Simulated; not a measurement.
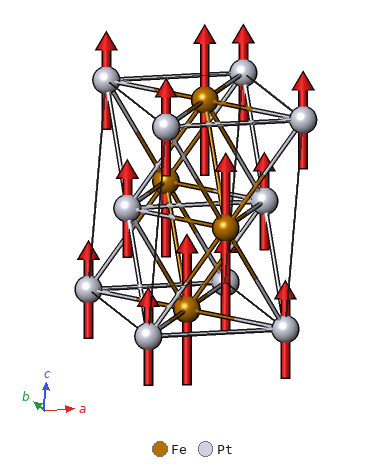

The structure above is drawn in ball-and-stick style and viewed slightly off an axis. The outline marks the cell (the run's own, in a reduced setting). Arrows are the site magnetic moments above 0.25 μB; longer means larger, and red and blue are up and down (without spin-orbit coupling the axis itself is arbitrary).

This is the state reached for FePt. Level of theory and settings: DFT PBE, scalar-relativistic, plane waves, PAW, plane waves to 420 eV, k-points about 0.19 Å⁻¹ apart, Gaussian smearing of 0.05 eV, collinear spins.

**What is the magnetic arrangement?**

Ferromagnetic (within this cell). Site moments: 2 Fe +2.9 μB and 2 Pt +0.4 μB. The net spin moment of the whole cell is 6.6 μB.

The structure comes from a structure as deposited in the Crystallography Open Database. Earlier steps of the study may have refined or changed the cell and positions. It was run through an electronic-structure code as a DFT input.

At this level of theory the cell isn't at rest (compressed, at 5 GPa), so its distances can differ from those at equilibrium, the more so the softer the solid, and its magnetic state may change on relaxation.

Time and hardware: the PBE single point behind this (4 atoms in its input) took 16 s on 4 threads of Intel Xeon 6975P-C (Granite Rapids), with a peak memory of 1.3 GiB. Command: `dft run input.yaml --threads 4 --pin off --max-ram 9216MiB --backend cpu --events-out ev --progress --plain --runs-dir out`. The host was shared, and the program was a development build.
